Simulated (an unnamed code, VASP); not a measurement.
## PrBi: VASP beside the unnamed code

Wanted: the spread between two codes on one cell, functional and k mesh. The cell comes out of the VASP series on this material, whose earlier steps may have relaxed, scaled or displaced it; both programs get it as it stands.

Program: the unnamed code. Level of theory: plane waves, with VASP 6.6.1 beside it; relaxation of cell and atoms at PBEsol, DFT+U. Results are calculated unless marked as measured.

In doubt: a part-filled 4f shell, where there is one, can sit in one of many states, so energies may not be the lowest and differences between runs may mislead; derivatives with an open 4f shell can jump between states, which bears on forces and vibrations.

## Step 1: The starting structure

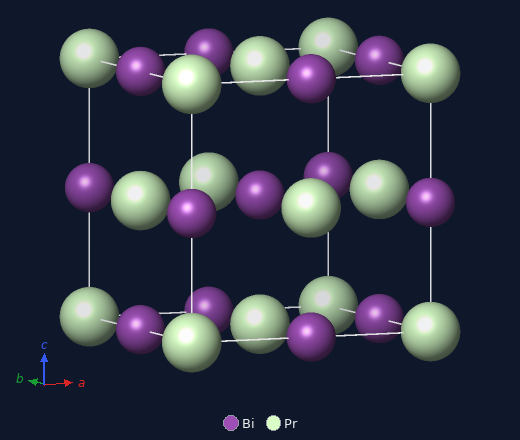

The starting structure, seen slightly off an axis (bismuth purple, praseodymium light green). This picture shows the conventional cell, with its axes. Some periodic images of atoms are drawn too.

## Step 2: unnamed code: relaxation of cell and atoms, PBEsol, DFT+U

The unnamed code runs on its default PAW (the set named soft_2) files.

The relaxed volume is the usual yardstick between codes: its relative difference is about their pressure difference at one cell divided by the bulk modulus.

input.yaml

```yaml
crystal:
  lattice:
    - [0.0, 3.2622187887, 3.2622187887]
    - [3.2622187887, 0.0, 3.2622187887]
    - [3.2622187887, 3.2622187887, 0.0]
  atoms:
    - { symbol: Bi, position: [0.5, 0.5, 0.5] }
    - { symbol: Pr, position: [0.0, 0.0, 0.0], spin: 2.0 }
hamiltonian:
  xc: pbesol
  pseudopotentials: { kind: paw }
  hubbard: { sites: [{ species: Pr, l: f, u_eff: 6.0 }] }
magnetization:
  spin_polarized: true
kpoints:
  mp_grid: { grid: [12, 12, 12] }
scf:
  occupations: { method: methfessel_paxton, width: 0.15 }
relax:
  f_tol: 0.01
  max_steps: 60
  cell: { stress_tol: 0.05 }
output:
  forces: true
  stress: true
```

Command:

```
dft run input.yaml --threads 4 --pin off --max-ram 9216MiB --backend cpu --events-out ev --progress --plain --runs-dir out
```

Numbers of over 12 decimals in the logs are rounded to 6 here.

Log:

```text
Bi: projections on atomic orbitals take those of the free atom [Xe 4f14] 5d10 6s2 6p3, of charge +0.00 (hamiltonian.pseudopotentials.projection_atoms); the dataset's partial waves leave at most 4.7e-5 of an orbital's norm unspanned inside its sphere
Pr: projections on atomic orbitals take those of the free atom [Kr 4d10] 4f3 5s2 5p6 5d0 6s2, of charge +0.00 (hamiltonian.pseudopotentials.projection_atoms); the dataset's partial waves leave at most 1.4e-3 of an orbital's norm unspanned inside its sphere
band count auto-derived: 23, from the close of a first SCF at 19 (N_el = 28.0; filled up to band 14; 19 by the electrons, moments and atoms)
Engine: dft, aarch64-unknown-linux-gnu
Pseudopotentials: kind: paw
Pseudopotential: Bi, paw, valence charge 15, recommended cutoff 420 eV (normal), Bi.paw
Pseudopotential: Pr, paw, valence charge 13, recommended cutoff 420 eV (normal), Pr.paw
Functional definition: PBEsol
  exchange = pbesol_x
  correlation = pbesol_c
Crystal: 2 atoms, lattice volume = 69.434 Å³
Basis set: ecut = 420 eV, 1363 PW (Γ), exchange–correlation on 64×64×64 points (8 copies of the dense FFT grid, shifted against one another)
Bands: 19, of which v1, the nominal top of the filled ones, is band 14 counted from 1 (13 counted from 0)
Symmetry: 48 space group operations
Space group: Fm-3m (ITA 225), of the structure as read, at distance tolerance 4.1e-5 Å
Magnetic group: BNS 225.116 (UNI 1618), of the structure as read, at distance tolerance 4.1e-5 Å
k-points: 72 of 1728
Non-local potential: Bi, projectors of the file, l = 0: 2, l = 1: 2, l = 2: 2, l = 3: 2
Non-local potential: Pr, projectors of the file, l = 0: 3, l = 1: 2, l = 2: 2, l = 3: 3
PAW form: soft (Blöchl's): semilocal exchange-correlation on the pseudo side does not see the compensation charge
PAW frozen core: Bi, regenerated for the run's functional, and the local potential with it (the file was generated under x = pbe(κ = 0.804, μ = 0.219515), c = pbe(β = 0.066725))
PAW frozen core: Pr, regenerated for the run's functional, and the local potential with it (the file was generated under x = pbe(κ = 0.804, μ = 0.219515), c = pbe(β = 0.066725))
PAW one-centre angular grid: Bi, 590 points (default); XC on 64 Gauss nodes
PAW one-centre angular grid: Pr, 590 points (default); XC on 64 Gauss nodes
Initial density: superposition of atomic densities (chi_scale 0.1, normalization cell, long waves kept (reshape's long-wave potential 0.00 eV rms))
Starting moments: Σ|m| = 2 μB on 1 of 2 sites
Initial wavefunctions: pseudopotential atomic-orbital guess
Functional: x = pbesol(κ = 0.804, μ = 0.123457), c = pbesol(β = 0.046)
SCF iter   1: F=—  HF=-19080.790873 eV  |F-HF|=—  |Δ(HF+E_count)|=         —  Δρ=1.72e-1 (↑1.72e-1 ↓7.66e-2)  dr2=1.27e1  dr2_m=9.41e0  M=3.339 μB ∫|m|=3.341 μB  β_m=1.00  ethr=3.10e-3  ⟨swp⟩=4.5  Hψ=10124  notcnv=0
preconditioner: auto → Kerker (q_TF=auto, 2.345 Å⁻¹)  [metal: Δε(μ)=0.000 eV  Ē_g=13.723 eV  σ=0.150 eV  W_gap=0.00  n_scr=14 (ndim 8)  ℏωp=22.7 eV  f_vac=0.000  D(μ)=31.20/eV (n_scr^D=868)]
spin=Collinear: Kerker preconditioning applied to the charge; magnetization (m = ρ↑ − ρ↓) channel mixes plain (no charge-response kernel on spin).
SCF iter   2: F=—  HF=-19079.948292 eV  |F-HF|=—  |Δ(HF+E_count)|=   8.43e-1  S|Δr|=    0.00e0  Δρ=1.04e-1 (↑1.04e-1 ↓1.97e-2)  dr2=6.24e0  dr2_m=1.88e0  M=1.583 μB ∫|m|=1.641 μB  β_m=0.30  ethr=3.10e-3  ⟨swp⟩=3.9  Hψ=7914  notcnv=1  defer=124
SCF iter   3: F=—  HF=-19080.202789 eV  |F-HF|=—  |Δ(HF+E_count)|=   2.54e-1  S|Δr|=    0.00e0  Δρ=2.17e-2 (↑2.17e-2 ↓1.43e-2)  dr2=4.35e-1  dr2_m=7.65e-2  M=2.066 μB ∫|m|=2.199 μB  β_m=0.30  ethr=3.10e-3  ⟨swp⟩=3.6  Hψ=7727  notcnv=0  defer=82
SCF iter   4: F=—  HF=-19081.582771 eV  |F-HF|=—  |Δ(HF+E_count)|=    1.38e0  S|Δr|=    0.00e0  Δρ=6.50e-2 (↑6.50e-2 ↓8.21e-3)  dr2=3.33e0  dr2_m=7.26e-1  M=2.719 μB ∫|m|=2.768 μB  β_m=1.00  ethr=1.55e-3  ⟨swp⟩=2.9  Hψ=7737  notcnv=0  defer=91
SCF iter   5: F=—  HF=-19082.399407 eV  |F-HF|=—  |Δ(HF+E_count)|=   8.17e-1  S|Δr|=    0.00e0  Δρ=3.29e-2 (↑3.29e-2 ↓7.90e-3)  dr2=1.05e0  dr2_m=1.45e-1  M=2.503 μB ∫|m|=2.643 μB  β_m=1.00  ethr=1.55e-3  ⟨swp⟩=4.3  Hψ=8815  notcnv=0  defer=130
SCF iter   6: F=—  HF=-19082.802664 eV  |F-HF|=—  |Δ(HF+E_count)|=   4.03e-1  S|Δr|=    0.00e0  Δρ=1.57e-2 (↑1.57e-2 ↓4.52e-3)  dr2=2.54e-1  dr2_m=3.55e-2  M=2.404 μB ∫|m|=2.568 μB  β_m=0.30  ethr=1.55e-3  ⟨swp⟩=4.7  Hψ=7667  notcnv=0  defer=132
Mixer restart at iter 6: flushing history
spin-set hold released at iteration 6 (site moments contracting): the magnetisation degrees of freedom join the quasi-Newton model from the next iteration; the mixer history was flushed
SCF iter   7: F=—  HF=-19082.995236 eV  |F-HF|=—  |Δ(HF+E_count)|=   1.93e-1  S|Δr|=    0.00e0  Δρ=1.19e-2 (↑1.19e-2 ↓3.45e-3)  dr2=1.67e-1  dr2_m=1.85e-2  M=2.418 μB ∫|m|=2.587 μB  β_m=0.65  ethr=9.08e-4  ⟨swp⟩=3.6  Hψ=4743  notcnv=0  defer=134
SCF iter   8: F=—  HF=-19083.180185 eV  |F-HF|=—  |Δ(HF+E_count)|=   1.85e-1  S|Δr|=    0.00e0  Δρ=1.37e-3 (↑1.37e-3 ↓1.26e-3)  dr2=7.94e-3  dr2_m=2.45e-4  M=2.441 μB ∫|m|=2.630 μB  β_m=0.82  ethr=5.98e-4  ⟨swp⟩=4.5  Hψ=7421  notcnv=0  defer=130
[...]
SCF iter   1: F=—  HF=-19084.447961 eV  |F-HF|=—  |Δ(HF+E_count)|=         —  Δρ=3.09e-7 (↑3.09e-7 ↓2.05e-7)  dr2=9.77e-11  dr2_m=6.57e-12  M=2.017 μB ∫|m|=2.096 μB  β_m=0.30  ethr=7.82e-8  ⟨swp⟩=3.8  Hψ=97951  notcnv=0
eigensolver tolerance schedule: the retry pair's looser diagonalisation over-reported the residual by 224002.38 of it (diagonalisation noise at an unbounded share of the residual, at the tolerance the schedule requests for it); recorded, not acted on — ethr = c·dr2/N_el stays at c = 1.0e-1
spin=Collinear: Kerker preconditioning applied to the charge; magnetization (m = ρ↑ − ρ↓) channel mixes plain (no charge-response kernel on spin).
SCF iter   2: F=-19084.447961 eV  HF=-19084.447961 eV  |F-HF|=1.82e-11  |Δ(HF+E_count)|=   1.58e-8  S|Δr|=    0.00e0  Δρ=1.20e-7 (↑1.20e-7 ↓1.02e-7)  dr2=3.59e-11  dr2_m=2.89e-13  M=2.017 μB ∫|m|=2.096 μB  ethr=1.00e-12  ⟨swp⟩=4.9  Hψ=42779  notcnv=0
SCF 1 converged in 2 iterations: F = -19084.447961 eV  dr2 = 3.59e-11
iter 1 solved again at ethr=3.76e-8 eV; its pass at ethr=3.10e-3 eV (dr2=1.05e-5 eV) is discarded
SCF iter   1: F=—  HF=-19084.453159 eV  |F-HF|=—  |Δ(HF+E_count)|=         —  Δρ=5.04e-5 (↑3.25e-5 ↓5.04e-5)  dr2=1.05e-5  dr2_m=1.47e-7  M=2.018 μB ∫|m|=2.095 μB  β_m=0.30  ethr=3.76e-8  ⟨swp⟩=1.0  Hψ=64635  notcnv=0
preconditioner: auto → Kerker (q_TF=auto, 2.357 Å⁻¹)  [metal: Δε(μ)=0.042 eV  Ē_g=16.651 eV  σ=0.100 eV  W_gap=0.10  n_scr=14 (ndim 8)  ℏωp=23.1 eV  f_vac=0.000  D(μ)=0.33/eV (n_scr^D=0)]
spin=Collinear: Kerker preconditioning applied to the charge; magnetization (m = ρ↑ − ρ↓) channel mixes plain (no charge-response kernel on spin).
SCF iter   2: F=-19084.453153 eV  HF=-19084.453158 eV  |F-HF|=5.32e-6  |Δ(HF+E_count)|=   1.34e-6  Δρ=4.05e-5 (↑2.68e-5 ↓4.05e-5)  dr2=7.40e-6  dr2_m=7.41e-8  M=2.018 μB ∫|m|=2.095 μB  ethr=3.76e-8  ⟨swp⟩=1.6  Hψ=16608  notcnv=0
SCF 2 converged in 2 iterations: F = -19084.453153 eV  dr2 = 7.40e-6
iter 1 solved again at ethr=2.11e-8 eV; its pass at ethr=3.57e-6 eV (dr2=5.92e-6 eV) is discarded
SCF iter   1: F=—  HF=-19084.453158 eV  |F-HF|=—  |Δ(HF+E_count)|=         —  Δρ=3.86e-5 (↑2.38e-5 ↓3.86e-5)  dr2=5.89e-6  dr2_m=8.02e-8  M=2.018 μB ∫|m|=2.095 μB  ethr=2.11e-8  ⟨swp⟩=1.0  Hψ=237761  notcnv=0
preconditioner: auto → Kerker (q_TF=auto, 2.357 Å⁻¹)  [metal: Δε(μ)=0.042 eV  Ē_g=16.652 eV  σ=0.100 eV  W_gap=0.10  n_scr=14 (ndim 8)  ℏωp=23.1 eV  f_vac=0.000  D(μ)=0.33/eV (n_scr^D=0)]
spin=Collinear: Kerker preconditioning applied to the charge; magnetization (m = ρ↑ − ρ↓) channel mixes plain (no charge-response kernel on spin).
SCF iter   2: F=—  HF=-19084.453132 eV  |F-HF|=—  |Δ(HF+E_count)|=   2.64e-5  Δρ=3.22e-5 (↑2.27e-5 ↓3.22e-5)  dr2=1.61e-6  dr2_m=9.81e-8  M=2.018 μB ∫|m|=2.095 μB  ethr=3.57e-6  ⟨swp⟩=1.0  Hψ=180727  notcnv=0
SCF iter   3: F=—  HF=-19084.453156 eV  |F-HF|=—  |Δ(HF+E_count)|=   2.49e-5  Δρ=5.91e-6 (↑5.91e-6 ↓5.80e-6)  dr2=9.82e-8  dr2_m=6.66e-9  M=2.018 μB ∫|m|=2.095 μB  ethr=3.57e-10  ⟨swp⟩=2.1  Hψ=115258  notcnv=0
SCF iter   4: F=-19084.453157 eV  HF=-19084.453157 eV  |F-HF|=1.91e-9  |Δ(HF+E_count)|=   1.79e-7  Δρ=1.00e-6 (↑1.00e-6 ↓9.64e-7)  dr2=2.50e-9  dr2_m=5.57e-11  M=2.018 μB ∫|m|=2.095 μB  ethr=3.57e-10  ⟨swp⟩=1.1  Hψ=102964  notcnv=0
SCF converged after 5 iterations
Stability not checked: this state was not tested for a lower state beside it, because cold or Methfessel-Paxton smearing, or corrected tetrahedra, fill the levels in a way that the test cannot read (fill_not_monotonic; see scf.lower_state_search)
Magnetization: 2.0171 μB (15.0085 up, 12.9915 down)
Absolute magnetization: 2.0912 μB (∫|ρ↑−ρ↓|, with the PAW one-centre terms)
Spin contamination: 0.0037 ħ² per cell (⟨S²⟩ above its minimum at these occupations)
Per-site moments (μB) at R_I (Å): [(-0.030888, 1.331618), (1.999744, 1.331618)]
Free energy (F): -19084.447961 eV
Harris-Foulkes:  -19084.447961 eV  (|F-HF|=3.64e-12)
Internal energy: -19084.448287 eV  (E = F + TS)
E sigma→0 (E₀):  -19084.448042 eV
Entropy (-TS):   0.000325 eV (0.163 meV/atom)
Fermi energy:    11.109829 eV
--- Per-component energies (eV) ---
  E_band       = -131.806252
  E_kinetic    = 650.757727
  E_local      = -2147.864044  (includes V_loc(G=0)·N_el)
  E_nonlocal   = 617.312440
  E_hartree    = 715.604979
  E_xc         = -373.477965
  E_vxc        = -390.608752  (∫ρ·V_xc dr)
  E_hubbard    = 0.278015  (on-site DFT+U / exact-exchange correction)
  E_vhub       = -5.637699  (the Hubbard potential's part of the band-sum identity)
  E_paw        = -16059.033016  (= ΣΔE_a)
  E_vpaw       = -286.975478  (= ΣTr[D̂ρ^β])
  E_aug_tail   = -0.000481  (compensation charges beyond the density's cutoff)
  E_ewald      = -2488.411180
  E_core_change = 0.385238  (= ΣΔE_core)
  E_smearing   = 0.000325  (= −TS)
  E_closure    = 0.000000  (closes the sum)
  Σ components = -19084.447961   (vs F -19084.447961, Δ=0.00e0)
--- Forces (eV/Å), atoms counted from 1 ---
  atom   1  Bi     0.00000000    -0.00000000    -0.00000000
  atom   2  Pr    -0.00000000     0.00000000     0.00000000
  max |Σ_I F_I| component: 2.69e-28 eV/Å
--- Stress (GPa, compression-positive) ---
       -0.012706       0.001776       0.001771
        0.001771      -0.012706       0.001776
        0.001776       0.001771      -0.012706
  P = ⅓ Tr σ = -0.0127 GPa (-0.127 kbar)
--- Band table (eV; the first three rows and the last of 588) ---
  k-point 0 ↑: bands = [... 10 lower, 6.3873, 6.7074, 11.5595, 11.5595, 11.8641, 11.8859, 11.9403, 11.9403, ... 5 higher]
  k-point 1 ↑: bands = [... 10 lower, 6.3928, 6.7027, 10.8595, 11.1354, 11.2705, 12.0212, 12.0719, 12.1545, ... 5 higher]
  k-point 2 ↑: bands = [... 10 lower, 6.4086, 6.6904, 9.8047, 10.4917, 10.5633, 12.2215, 12.2826, 12.3127, ... 5 higher]
  k-point 293 ↓: bands = [... 10 lower, 7.3766, 9.2602, 9.2602, 13.7464, 13.7464, 13.8177, 13.8177, 13.8749, ... 5 higher]
--- Relaxed structure (7 steps of the walk, 7 accepted, 2 SCFs on fresh bases) ---
  F+E_penalty+E_count = -19084.44796115 eV   max|allowed force component| = 1.367e-28 eV/Å   (the final SCF, on the basis selected at the relaxed cell)
  cell:  # Å, volume = 67.2809 Å³
    - [0.00952787, 3.232922, 3.232922]
    - [3.232922, 0.00952787, 3.232922]
    - [3.232922, 3.232922, 0.00952787]
  atoms:
    - { symbol: Bi, position: [0.500000, 0.500000, 0.500000] }
    - { symbol: Pr, position: [0, 0, 0] }
```

Wall time 21 min (4 threads of Arm Neoverse V1, shared host); peak memory 6.4 GiB.

[end of part 1 of 2]

[Lines on the potential files, build, host, timing and source positions are cut from VASP's logs without a mark.]

[Logs are printed without paths, hosts, clocks, repeated set-up lines and the standing remarks that a program may print on its own settings, such as how far it seeks lower states.]

[Hosts, paths, dates, database ids (printed as entryN), source tags and the programs' standing remarks are cut or masked in the printed files.]
